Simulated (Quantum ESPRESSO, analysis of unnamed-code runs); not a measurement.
# Vibrations at H_i in MgB2C2 (Pnnm) from displaced atoms (Quantum ESPRESSO)

Aim: the highest vibrational modes at H_i in MgB2C2 (Pnnm), charge +1, from forces under small displacements. Model: a cell of 60 host atoms with 1 H put in.

Method: Quantum ESPRESSO plane-wave DFT, PBEsol, GBRV 1.5 PBEsol potentials; relaxation and finite-displacement force constants of a defect supercell, in Quantum ESPRESSO 7.5.

### 1. The starting structure

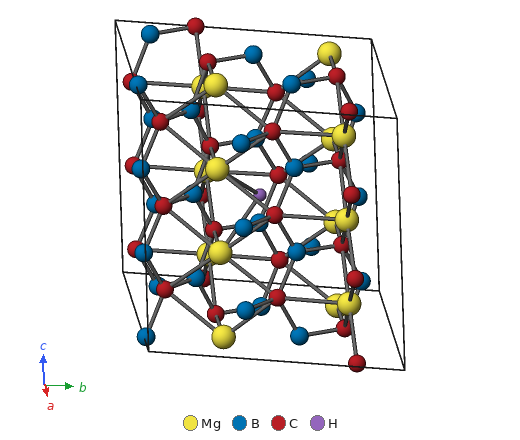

The cell as given, slightly off an axis (magnesium yellow, boron blue, carbon red, hydrogen purple). Some periodic images of atoms are drawn too.

The cell holds 61 atoms: 12 Mg, 24 B, 24 C and 1 H. Its edges and angles: a = 8.525 Å, b = 8.525 Å, c = 8.298 Å, α = 90.0°, β = 90.0°, γ = 65.6°. It derives from MgB2C2. Nearest the centre at fractional (0.770, 0.185, 0.168): H61 at 0.01 Å, B32 at 2.12 Å, C13 at 2.13 Å, B12 at 2.13 Å, C15 at 2.13 Å, B6 at 2.14 Å, C18 at 2.25 Å, C38 at 2.26 Å. The cell carries charge +1.

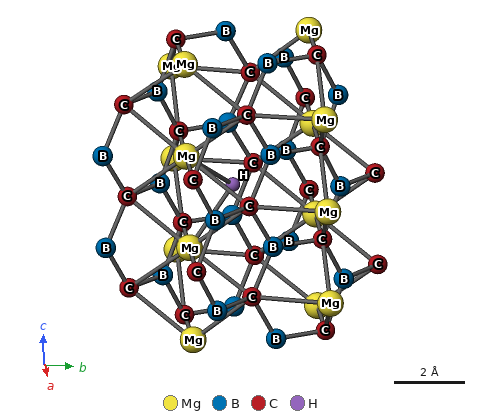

The atoms within 5 Å of the centre.

The host's cell was relaxed beforehand at this level; the supercell's shortest repeat is 8.3 Å, and it is sampled at the zone centre.

### 2. Relaxation

Harmonic modes want a structure without forces; the start is slightly displaced and has no symmetry.

The input, pw.in:

```
&CONTROL
  calculation = 'relax'
  prefix = 'pwscf'
  outdir = './tmp'
  pseudo_dir = './pseudo'
  tprnfor = .true.
  disk_io = 'low'
  nstep = 90
  forc_conv_thr = 0.00047
  etot_conv_thr = 0.0001
/
&SYSTEM
  ibrav = 0
  nat = 61
  ntyp = 4
  ecutwfc = 45
  ecutrho = 360
  nbnd = 152
  occupations = 'smearing'
  smearing = 'fd'
  degauss = 0.00073499
  tot_charge = 1
  nosym = .true.
/
&ELECTRONS
  conv_thr = 6d-08
  electron_maxstep = 100
  mixing_beta = 0.5
/
&IONS
  ion_dynamics = 'bfgs'
/
ATOMIC_SPECIES
Mg    24.3050 mg_pbesol_v1.4.uspp.F.UPF
B     10.8100 b_pbesol_v1.4.uspp.F.UPF
C     12.0110 c_pbesol_v1.2.uspp.F.UPF
H      1.0080 h_pbesol_v1.4.uspp.F.UPF
CELL_PARAMETERS angstrom
   4.6182977170    7.1651870660    0.0000000000
  -4.6182977170    7.1651870660    0.0000000000
   0.0000000000    0.0000000000    8.2976533148
ATOMIC_POSITIONS crystal
Mg     0.0003147030    0.5003107075    0.1661710967
Mg     0.4980777846    0.0009703824    0.1648740275
Mg     0.0015005122    0.0013051688   -0.0008897814
Mg     0.4995050955    0.5015203670    0.0006451589
B      0.3058256525    0.4218144070    0.1666137870
B      0.8063505375    0.9204233622    0.1658394163
B      0.1889342578    0.0787781995    0.1633372885
B      0.6916631374    0.5760955669    0.1671570421
B      0.4230184378    0.8061781835   -0.0045496473
B      0.9220339527    0.3074524656    0.0002048332
B      0.0740554764    0.6953564155   -0.0017689081
B      0.5768373968    0.1957955944   -0.0014598128
C      0.0037285853    0.2190384189    0.1656116688
C      0.5027899090    0.7183569162    0.1667819675
C      0.4952345538    0.2840092690    0.1691230662
C      0.9955313311    0.7853521749    0.1668824277
C      0.2191120487    0.5059913077    0.0013779674
C      0.7161902721    0.0048812977    0.0010425048
C      0.2823483546    0.9981657143   -0.0001202460
C      0.7845294457    0.4975664638   -0.0012214217
Mg    -0.0001550649    0.4991851511    0.5002300682
Mg     0.4974656547    0.0013216032    0.4996453287
Mg     0.0026583057   -0.0002608344    0.3309407392
Mg     0.4993866524    0.5019676111    0.3297315563
B      0.3057743999    0.4236098872    0.5022723563
B      0.8074054804    0.9214974657    0.4993337106
B      0.1945600003    0.0790414877    0.4992262422
B      0.6932474863    0.5779026903    0.4997816784
B      0.4214730342    0.8057826688    0.3333125055
B      0.9234597973    0.3085693922    0.3345139476
B      0.0777008605    0.6941104125    0.3327189375
B      0.5787434312    0.1916573121    0.3343879370
C      0.0011221856    0.2205191471    0.4969481658
C      0.4992316566    0.7210465080    0.4983731648
C      0.4997603823    0.2840233423    0.4984964607
C      0.9963460489    0.7831683817    0.5008912399
C      0.2175578571    0.5029266104    0.3346032037
C      0.7178222289    0.0009293901    0.3331901941
C      0.2808936576    0.9959832524    0.3338030549
C      0.7815643002    0.4995551047    0.3336817678
Mg    -0.0004736143    0.4992363227    0.8331189176
Mg     0.4955714344    0.0020600144    0.8339892534
Mg    -0.0025705710    0.0043429083    0.6635101782
Mg     0.5003439192    0.4978860704    0.6680748800
B      0.3052324228    0.4211382346    0.8355914695
B      0.8089008256    0.9205493676    0.8328381639
B      0.1920912520    0.0762793572    0.8353192926
B      0.6924363656    0.5778685167    0.8318992597
B      0.4206053864    0.8063077058    0.6689391212
B      0.9237203664    0.3078897004    0.6666907541
B      0.0755708117    0.6941573343    0.6656539146
B      0.5766605794    0.1929658633    0.6661244862
C     -0.0002276345    0.2194541119    0.8363234394
C      0.5006622691    0.7180466059    0.8339431316
C      0.4979077230    0.2781327685    0.8329563800
C      0.9942745702    0.7811232405    0.8346618898
C      0.2180965969    0.5029685368    0.6653066831
C      0.7182339497    0.0015526287    0.6664083348
C      0.2788673946    0.9976711750    0.6690809611
C      0.7814218955    0.4982731510    0.6666055823
H      0.7685328944    0.1848177119    0.1688730255
K_POINTS gamma
```

Command:

```console
$ OMP_NUM_THREADS=1 mpirun -n 4 pw.x -in pw.in > pw.out
```

The program printed:

```text
[shortened: banners, details of potentials and solvers, and blank lines are left out]
     gamma-point specific algorithms are used
     one sub-group per band group will be used
     scalapack distributed-memory algorithm (size of sub-group:  2*  2 procs)
     bravais-lattice index     =            0
     lattice parameter (alat)  =      16.1091  a.u.
     unit-cell volume          =    3705.8799 (a.u.)^3
     number of atoms/cell      =           61
     number of atomic types    =            4
     number of electrons       =       288.00
     number of Kohn-Sham states=          152
     kinetic-energy cutoff     =      45.0000  Ry
     charge density cutoff     =     360.0000  Ry
     scf convergence threshold =      6.0E-08
     mixing beta               =       0.5000
     number of iterations used =            8  plain     mixing
     energy convergence thresh.=      1.0E-04
     force convergence thresh. =      4.7E-04
     Exchange-correlation= SLA  PW   PSX  PSC
                           (   1   4  10   8   0   0   0)
     nstep                     =           90
     crystal axes: (cart. coord. in units of alat)
               a(1) = (   0.541762   0.840532   0.000000 )
               a(2) = (  -0.541762   0.840532   0.000000 )
               a(3) = (   0.000000   0.000000   0.973379 )
     PseudoPot. # 1 for Mg read from file:
     mg_pbesol_v1.4.uspp.F.UPF
     Pseudo is Ultrasoft, Zval = 10.0
[...]
PseudoPot. # 2 for B  read from file:
     b_pbesol_v1.4.uspp.F.UPF
     Pseudo is Ultrasoft + core correction, Zval =  3.0
     PseudoPot. # 3 for C  read from file:
     c_pbesol_v1.2.uspp.F.UPF
     Pseudo is Ultrasoft + core correction, Zval =  4.0
     PseudoPot. # 4 for H  read from file:
     h_pbesol_v1.4.uspp.F.UPF
     Pseudo is Ultrasoft, Zval =  1.0
     atomic species   valence    mass     pseudopotential
     Mg               10.00    24.30500     Mg( 1.00)
     B                 3.00    10.81000     B ( 1.00)
     C                 4.00    12.01100     C ( 1.00)
     H                 1.00     1.00800     H ( 1.00)
     No symmetry found
     site n.     atom                  positions (alat units)
         1        Mg     tau(   1) = (  -0.2708789   0.4207916   0.1617474  )
         2        Mg     tau(   2) = (   0.2693139   0.4194659   0.1604849  )
         3        Mg     tau(   3) = (   0.0001058   0.0023583  -0.0008661  )
         4        Mg     tau(   4) = (  -0.0010918   0.8413938   0.0006280  )
[...]
number of k points=     1  Fermi-Dirac smearing, width (Ry)=  0.0007
                       cart. coord. in units 2pi/alat
        k(    1) = (   0.0000000   0.0000000   0.0000000), wk =   2.0000000
     Dense  grid:   213744 G-vectors     FFT dimensions: ( 100, 100,  96)
     Smooth grid:    75542 G-vectors     FFT dimensions: (  72,  72,  72)
     starting charge     285.3895, renormalised to     288.0000
     Self-consistent Calculation
     iteration #  1     ecut=    45.00 Ry     beta= 0.50
     total energy              =   -1929.52194185 Ry
     estimated scf accuracy    <       9.84949923 Ry
     iteration #  2     ecut=    45.00 Ry     beta= 0.50
     total energy              =   -1931.19861875 Ry
     estimated scf accuracy    <       1.44011295 Ry
     iteration #  3     ecut=    45.00 Ry     beta= 0.50
     total energy              =   -1931.47313628 Ry
     estimated scf accuracy    <       1.23948076 Ry
[...]
[... 325 further cycles ...]
[...]
estimated scf accuracy    <       0.00000003 Ry
     iteration #  5     ecut=    45.00 Ry     beta= 0.50
     total energy              =   -1931.77461863 Ry
     estimated scf accuracy    <          8.4E-09 Ry
     iteration #  6     ecut=    45.00 Ry     beta= 0.50
     total energy              =   -1931.77461863 Ry
     estimated scf accuracy    <          1.3E-09 Ry
     iteration #  7     ecut=    45.00 Ry     beta= 0.50
     End of self-consistent calculation
          k = 0.0000 0.0000 0.0000 (  9424 PWs)   bands (ev):
   -66.9637 -66.9612 -66.9415 -66.8350 -66.8057 -66.7878 -66.7841 -66.7645
   -66.7607 -66.7309 -66.7268 -66.7204 -33.9794 -33.9601 -33.9375 -33.9366
   -33.9328 -33.9319 -33.9266 -33.9263 -33.9004 -33.8396 -33.8104 -33.8010
   -33.7988 -33.7938 -33.7813 -33.7726 -33.7704 -33.7627 -33.7582 -33.7547
[...]
the Fermi energy is     8.6107 ev
!    total energy              =   -1931.77461863 Ry
     estimated scf accuracy    <          1.5E-10 Ry
     smearing contrib. (-TS)   =       0.00000000 Ry
     internal energy E=F+TS    =   -1931.77461863 Ry
     The total energy is F=E-TS. E is the sum of the following terms:
     one-electron contribution =   -1183.47114301 Ry
     hartree contribution      =     677.96551127 Ry
     xc contribution           =    -358.65242218 Ry
     ewald contribution        =   -1067.61656471 Ry
     convergence has been achieved in   7 iterations
     Forces acting on atoms (cartesian axes, Ry/au):
     atom    1 type  1   force =    -0.00033951   -0.00011597    0.00001287
     atom    2 type  1   force =     0.00020851   -0.00000661   -0.00004929
     atom    3 type  1   force =     0.00027051   -0.00014927   -0.00016588
     atom    4 type  1   force =     0.00002820   -0.00016128   -0.00015627
[...]
Total force =     0.001633     Total SCF correction =     0.000038
     Energy error            =      6.8E-06 Ry
     Gradient error          =      5.7E-04 Ry/Bohr
     number of scf cycles    =  42
     number of bfgs steps    =  41
     energy             old  =   -1931.7746118215 Ry
     energy             new  =   -1931.7746186302 Ry
     CASE: energy            _new < energy            _old
     new trust radius        =       0.0024644413 bohr
     new conv_thr            =       0.0000000006 Ry
ATOMIC_POSITIONS (crystal)
Mg              -0.0076379626        0.5107045491        0.1665325762
Mg               0.4960530418        0.0049442859        0.1665499735
Mg               0.0077312018       -0.0125636776       -0.0064088091
Mg               0.4953874680        0.5023600513       -0.0008826011
[...]
Self-consistent Calculation
     iteration #  1     ecut=    45.00 Ry     beta= 0.50
     total energy              =   -1931.77462177 Ry
     estimated scf accuracy    <       0.00000239 Ry
     iteration #  2     ecut=    45.00 Ry     beta= 0.50
     total energy              =   -1931.77462213 Ry
     estimated scf accuracy    <       0.00000074 Ry
     iteration #  3     ecut=    45.00 Ry     beta= 0.50
     total energy              =   -1931.77462230 Ry
     estimated scf accuracy    <       0.00000017 Ry
     iteration #  4     ecut=    45.00 Ry     beta= 0.50
     total energy              =   -1931.77462232 Ry
     estimated scf accuracy    <       0.00000001 Ry
     iteration #  5     ecut=    45.00 Ry     beta= 0.50
     total energy              =   -1931.77462233 Ry
     estimated scf accuracy    <          3.9E-09 Ry
     iteration #  6     ecut=    45.00 Ry     beta= 0.50
     End of self-consistent calculation
          k = 0.0000 0.0000 0.0000 (  9424 PWs)   bands (ev):
   -66.9636 -66.9612 -66.9411 -66.8343 -66.8061 -66.7875 -66.7839 -66.7649
   -66.7611 -66.7312 -66.7271 -66.7208 -33.9793 -33.9600 -33.9374 -33.9362
   -33.9327 -33.9318 -33.9263 -33.9262 -33.9000 -33.8389 -33.8097 -33.8008
   -33.7981 -33.7942 -33.7817 -33.7729 -33.7708 -33.7624 -33.7580 -33.7546
[...]
the Fermi energy is     8.6109 ev
!    total energy              =   -1931.77462233 Ry
     estimated scf accuracy    <          5.1E-10 Ry
     smearing contrib. (-TS)   =       0.00000000 Ry
     internal energy E=F+TS    =   -1931.77462233 Ry
     The total energy is F=E-TS. E is the sum of the following terms:
     one-electron contribution =   -1183.47273148 Ry
     hartree contribution      =     677.96659545 Ry
     xc contribution           =    -358.65267332 Ry
     ewald contribution        =   -1067.61581298 Ry
     convergence has been achieved in   6 iterations
     Forces acting on atoms (cartesian axes, Ry/au):
     atom    1 type  1   force =    -0.00019407   -0.00007799    0.00001213
     atom    2 type  1   force =     0.00020183   -0.00003512   -0.00009165
     atom    3 type  1   force =     0.00018798    0.00000279   -0.00004955
     atom    4 type  1   force =     0.00003509   -0.00005618   -0.00005109
[...]
Total force =     0.001212     Total SCF correction =     0.000090
     Energy error            =      3.7E-06 Ry
     Gradient error          =      3.1E-04 Ry/Bohr
     bfgs converged in  43 scf cycles and  42 bfgs steps
     (criteria: energy <  1.0E-04 Ry, force <  4.7E-04 Ry/Bohr)
     End of BFGS Geometry Optimization
     Final energy             =   -1931.7746223274 Ry
Begin final coordinates
ATOMIC_POSITIONS (crystal)
Mg              -0.0076379626        0.5107045491        0.1665325762
Mg               0.4960530418        0.0049442859        0.1665499735
Mg               0.0077312018       -0.0125636776       -0.0064088091
Mg               0.4953874680        0.5023600513       -0.0008826011
[...]
End final coordinates
   JOB DONE.
```

The job ended after 9.6 min (4 MPI ranks of Arm Neoverse V2, shared host; peak memory 1.3 GiB; 38 min of CPU time).

Relaxation path (22 of 43):

| step | energy less that of the first step (eV) |
| --- | --- |
| 0 | 0.0000 |
| 2 | -0.5015 |
| 4 | -0.5969 |
| 6 | -0.7320 |
| 8 | -0.9548 |
| 10 | -1.0713 |
| 12 | -1.1862 |
| 14 | -1.4182 |
| 16 | -1.6909 |
| 18 | -1.9209 |
| 20 | -2.0277 |
| 22 | -2.0696 |
| 24 | -2.0856 |
| 26 | -2.0945 |
| 28 | -2.0992 |
| 30 | -2.1017 |
| 32 | -2.1036 |
| 34 | -2.1047 |
| 36 | -2.1055 |
| 38 | -2.1060 |
| 40 | -2.1064 |
| 42 | -2.1066 |

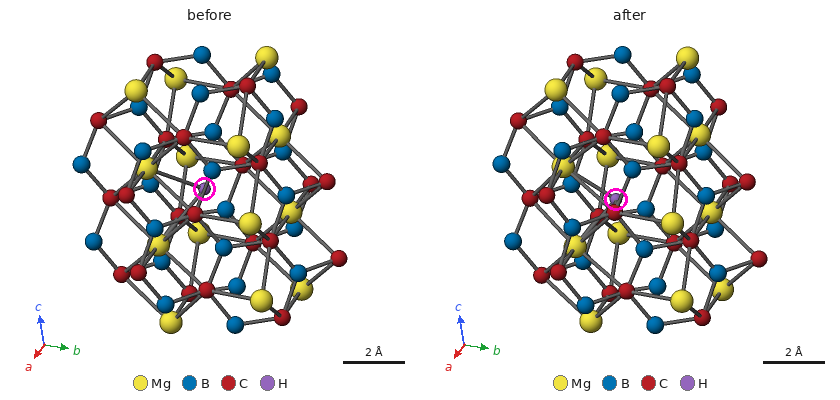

Before and after: the atoms that start within 5 Å of the centre. H61, which moves most, is ringed if it is among them.

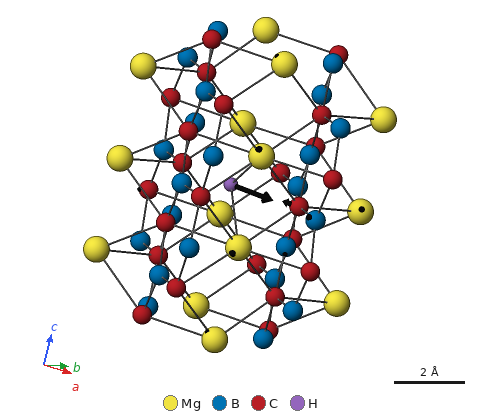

Displacements in the relaxation near the centre, exaggerated; the longest in the cell stands for 0.83 Å.

The atoms that moved most (Å):

| atom | dx | dy | dz | length |
| --- | --- | --- | --- | --- |
| H61 | 0.498 | 0.662 | -0.020 | 0.829 |
| C13 | -0.050 | -0.175 | 0.007 | 0.182 |
| Mg23 | 0.080 | -0.052 | 0.071 | 0.119 |
| Mg3 | 0.093 | -0.055 | -0.046 | 0.117 |
| B7 | 0.057 | -0.079 | 0.026 | 0.101 |
| Mg1 | -0.085 | 0.017 | 0.003 | 0.087 |
| C17 | 0.004 | -0.069 | -0.012 | 0.070 |
| B10 | -0.021 | 0.009 | -0.048 | 0.053 |

From the first step to the last the energy fell by 2.107 eV, and the largest move was 0.83 Å (H61).

### 3. Displaced atoms

Forces at +u and −u give one row of force constants by a central difference; the threshold is tighter, since small differences of forces are read.

4 atoms, the light atom and those nearest to it (B10, C13, B30 and H61) are moved by ±0.015 Å along x, y and z, one at a time: 24 runs. The first:

The input, pw.in:

```
&CONTROL
  calculation = 'scf'
  prefix = 'pwscf'
  outdir = './tmp'
  pseudo_dir = './pseudo'
  tprnfor = .true.
  disk_io = 'low'
/
&SYSTEM
  ibrav = 0
  nat = 61
  ntyp = 4
  ecutwfc = 45
  ecutrho = 360
  nbnd = 152
  occupations = 'smearing'
  smearing = 'fd'
  degauss = 0.00073499
  tot_charge = 1
  nosym = .true.
/
&ELECTRONS
  conv_thr = 1d-09
  electron_maxstep = 100
  mixing_beta = 0.5
  startingpot = 'file'
  startingwfc = 'file'
/
ATOMIC_SPECIES
Mg    24.3050 mg_pbesol_v1.4.uspp.F.UPF
B     10.8100 b_pbesol_v1.4.uspp.F.UPF
C     12.0110 c_pbesol_v1.2.uspp.F.UPF
H      1.0080 h_pbesol_v1.4.uspp.F.UPF
CELL_PARAMETERS angstrom
   4.6182977170    7.1651870660    0.0000000000
  -4.6182977170    7.1651870660    0.0000000000
   0.0000000000    0.0000000000    8.2976533148
ATOMIC_POSITIONS crystal
Mg    -0.0076379626    0.5107045491    0.1665325762
Mg     0.4960530418    0.0049442859    0.1665499735
[... 3 atom lines left out ...]
B      0.8040817791    0.9257075921    0.1665562146
[... 5 atom lines left out ...]
B      0.5738684546    0.1961415784   -0.0003653210
C     -0.0138564972    0.2122641143    0.1664695373
[... 1 atom line left out ...]
C      0.4970023868    0.2847007605    0.1665213263
[... 16 atom lines left out ...]
B      0.5738196163    0.1961554006    0.3334232278
[... 28 atom lines left out ...]
H      0.8686780917    0.1770985571    0.1664680315
K_POINTS gamma
```

The program printed:

```text
[shortened: banners, details of potentials and solvers, and blank lines are left out]
[banner, memory and clock lines left out]
     gamma-point specific algorithms are used
     one sub-group per band group will be used
     bravais-lattice index     =            0
     lattice parameter (alat)  =      16.1091  a.u.
     unit-cell volume          =    3705.8799 (a.u.)^3
     number of atoms/cell      =           61
     number of atomic types    =            4
     number of electrons       =       288.00
     number of Kohn-Sham states=          152
     kinetic-energy cutoff     =      45.0000  Ry
     charge density cutoff     =     360.0000  Ry
     scf convergence threshold =      1.0E-09
     mixing beta               =       0.5000
     number of iterations used =            8  plain     mixing
     Exchange-correlation= SLA  PW   PSX  PSC
                           (   1   4  10   8   0   0   0)
     crystal axes: (cart. coord. in units of alat)
[...]
The initial density is read from file :
     ./tmp/pwscf.save/charge-density
     Self-consistent Calculation
     iteration #  1     ecut=    45.00 Ry     beta= 0.50
     total energy              =   -1931.77324155 Ry
     estimated scf accuracy    <       0.00320117 Ry
     iteration #  2     ecut=    45.00 Ry     beta= 0.50
[...]
total energy              =   -1931.77436382 Ry
     estimated scf accuracy    <          1.3E-09 Ry
     iteration # 10     ecut=    45.00 Ry     beta= 0.50
[...]
k = 0.0000 0.0000 0.0000 (  9424 PWs)   bands (ev):
   -66.9684 -66.9640 -66.9361 -66.8341 -66.8103 -66.7875 -66.7838 -66.7622
[...]
the Fermi energy is     8.6088 ev
!    total energy              =   -1931.77436382 Ry
     estimated scf accuracy    <          3.1E-10 Ry
[...]
convergence has been achieved in  10 iterations
     Forces acting on atoms (cartesian axes, Ry/au):
     atom    1 type  1   force =    -0.00056648   -0.00030536   -0.00035187
[...]
Total force =     0.021576     Total SCF correction =     0.000056
```

Wall time 16 s (4 MPI ranks); peak memory 1.2 GiB.

Force on H61 when it is itself moved (eV/Å):

| move | Fx | Fy | Fz |
| --- | --- | --- | --- |
| −x | 0.0728 | 0.0865 | 0.0009 |
| +x | -0.0723 | -0.0960 | 0.0009 |
| −y | 0.0856 | 0.2726 | 0.0009 |
| +y | -0.0975 | -0.3080 | 0.0009 |
| −z | -0.0005 | -0.0028 | 0.0406 |
| +z | -0.0005 | -0.0028 | -0.0388 |

The 24 runs took 6.3 min together.

### 4. The modes

The force constants among the moved atoms are symmetrised, corrected on the diagonal by the sum over all atoms, weighted by the masses and diagonalised.

Frequencies (cm⁻¹): 351, 538, 625, 638, 680, 827, 864, 934, 937, 1009, 1035, 2500.

The highest, neighbours within 1.3 cm⁻¹ together:

| mode (cm⁻¹) | modes | mostly on | share |
| --- | --- | --- | --- |
| 2500 | 1 | H61 | 0.93 |
| 1035 | 1 | C13 and 2 B | 0.87 |
| 1009 | 1 | 2 B atoms | 0.77 |
| 937 | 1 | 2 B atoms | 0.79 |
| 934 | 1 | 2 B atoms | 0.89 |
| 864 | 1 | H61 | 0.71 |
| 827 | 1 | H61 | 0.52 |
| 680 | 1 | C13 | 0.65 |

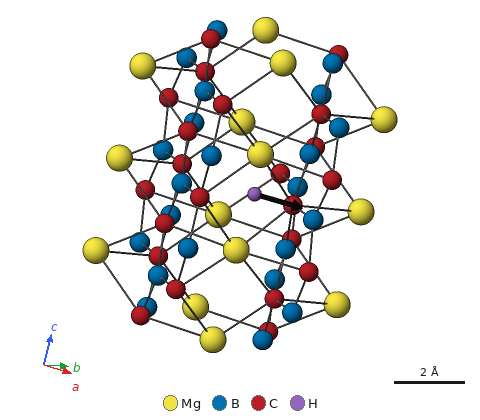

Displacements in the mode at 2500 cm⁻¹; arrows are exaggerated.

With one mass changed (modes that lie mostly on that atom and can be followed):

| atom | new mass (u) | mode (cm⁻¹) | with the new mass (cm⁻¹) | old over new |
| --- | --- | --- | --- | --- |
| H61 | 2.014 | 2500 | 1832 | 1.364 |

### 5. Results

```
atoms displaced      : 4
highest modes        : 2500, 1035, 1009, 937 cm⁻¹
highest mode lies on : H61, share 0.93
```

What this shows: The highest mode lies at 2500 cm⁻¹, with a share of 0.93 on H61. In the relaxed cell the nearest neighbours of H61 are C13 at 1.16 Å, B10 at 1.98 Å and B30 at 1.98 Å. A mass of 2.01 u on H61 moves the 2500 cm⁻¹ mode to 1832 cm⁻¹, a ratio of 1.364 against 1.414 for the atom alone on a fixed wall. The host's spectrum isn't part of this session; modes inside it are discrete here only because the other atoms are held. The runs told in this session's steps took 16 min of wall time together, on 4 MPI ranks. Limits: harmonic modes at zero temperature, one cell at the zone centre, and PBEsol's own bond lengths, which move frequencies by a few per cent; hydrogen in a bridge or a short hydrogen bond is strongly anharmonic, and modes on the outer displaced atoms depend on the cut.

[Logs are printed without paths, hosts, clocks, repeated set-up lines and the standing remarks that a program may print on its own settings, such as how far it seeks lower states.]

[Hosts, paths, dates, database ids (printed as entryN), source tags and the programs' standing remarks are cut or masked in the printed files.]
